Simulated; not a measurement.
# AlP: phonon dispersion

AlP in the cubic space group F4̄3m, with a = 5.427 Å. The plot shows phonons computed with LDA from force constants that density-functional perturbation theory gave on 4 × 4 × 4 wavevectors (a plane-wave cutoff of 490 eV and 8 × 8 × 8 k-points). The density of states beside it is slightly smoothed.

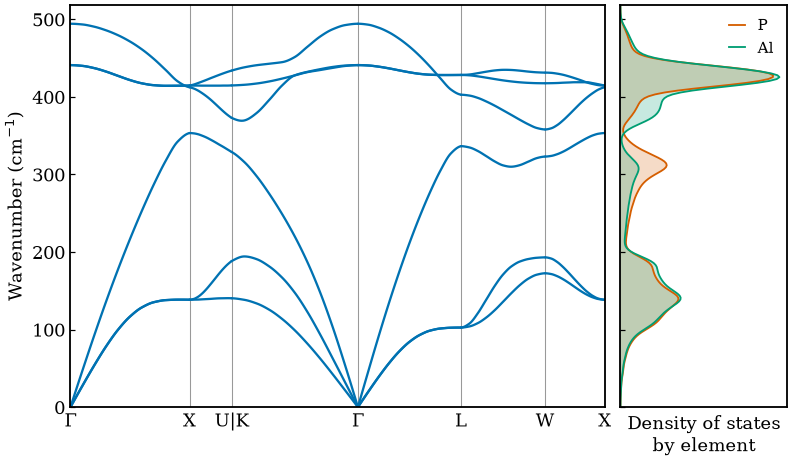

Six branches are drawn, three for each of the two atoms of the primitive cell. The top of the dispersion is 494 cm⁻¹, reached at Γ. The density of states peaks near 425 cm⁻¹; half of all modes lie below 353 cm⁻¹. The slopes of the acoustic branches next to Γ give speeds of sound towards X of 4.5 km/s for the two transverse waves and 7.6 km/s for the longitudinal one. Along Γ–X, for example, the two lowest branches coincide: they are the transverse acoustic pair, which reaches 138 cm⁻¹ at X. With these modes the heat capacity at 300 K is 82 % of the Dulong–Petit value. The LO–TO splitting is included. It puts the highest mode at Γ, approached from X, at 494 cm⁻¹; without it all modes there would lie at 441 cm⁻¹ or below.

| point | frequencies (cm⁻¹) |
| --- | --- |
| Γ | 0.0 (3×), 441 (2×), 494 |
| X | 138 (2×), 353, 412, 415 (2×) |
| U, K | 140, 188, 329, 373, 415, 434 |
| L | 103 (2×), 336, 403, 428 (2×) |
| W | 173, 193, 323, 358, 418, 431 |

Measured cost: 1.9 min on 2 threads of Arm Neoverse N1, shared host (DFPT phonons, LDA, AlP, 2 atoms, k-mesh 8×8×8, cutoff 489.8 eV, q-mesh 4×4×4).
